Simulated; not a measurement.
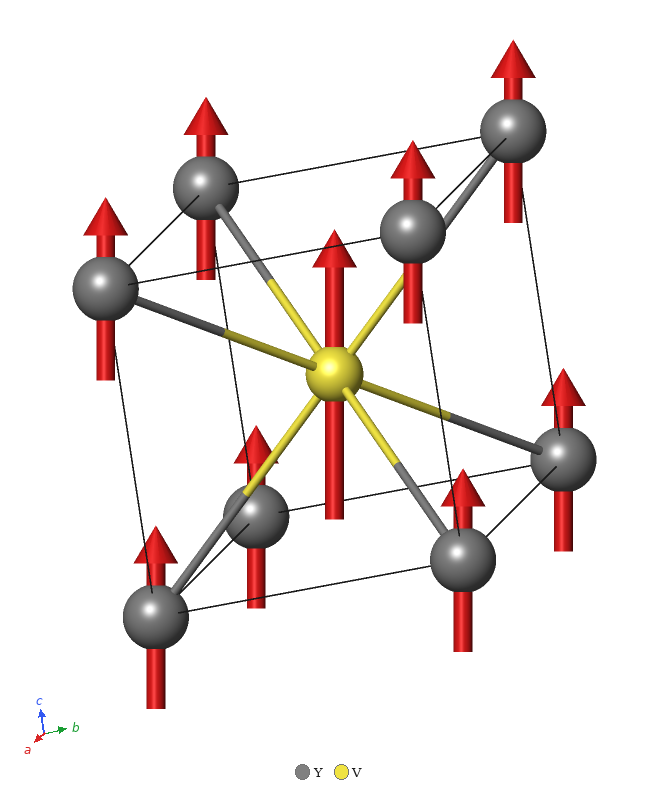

We look at a ball-and-stick model of the crystal slightly off an axis. Thin lines show the simulation cell, with boundary atoms drawn in all their periodic places. Arrows are the site magnetic moments above 0.25 μB; longer means larger, and red and blue are up and down (without spin-orbit coupling the axis itself is arbitrary).

This is the state reached for YV. All computed values are from the program, DFT PBE, scalar-relativistic, plane waves, PAW. Settings: a kinetic-energy cutoff of 420 eV, a 12×12×12 mesh of k-points, Gaussian smearing of 0.1 eV, collinear spins.

Q: Which kind of magnetic order is this?

A: Ferromagnetic (within this cell). Site moments: 1 Y +0.3 μB and 1 V +3.0 μB. The net spin moment of the whole cell is 3.8 μB, including what lies between the atoms and on sites without an arrow.

The structure was taken from a structure listed in the Materials Project, with elements exchanged, so it need not be a known form of the compound. The cell was then strained or its atoms displaced on purpose. The program was used for an electronic-structure calculation on it.

At this level of theory the cell isn't at rest (stretched, at -7 GPa), so its distances can differ from those at equilibrium, the more so the softer the solid, and its magnetic state may change on relaxation.

The PBE single point behind this (2 atoms in its input) took 30 s (wall time) on one thread (processor not recorded). Command: `dft run input.yaml --threads 1 --pin off --max-ram 1331MiB --backend cpu --events-out ev --progress --plain --runs-dir out`. The program was a development build.
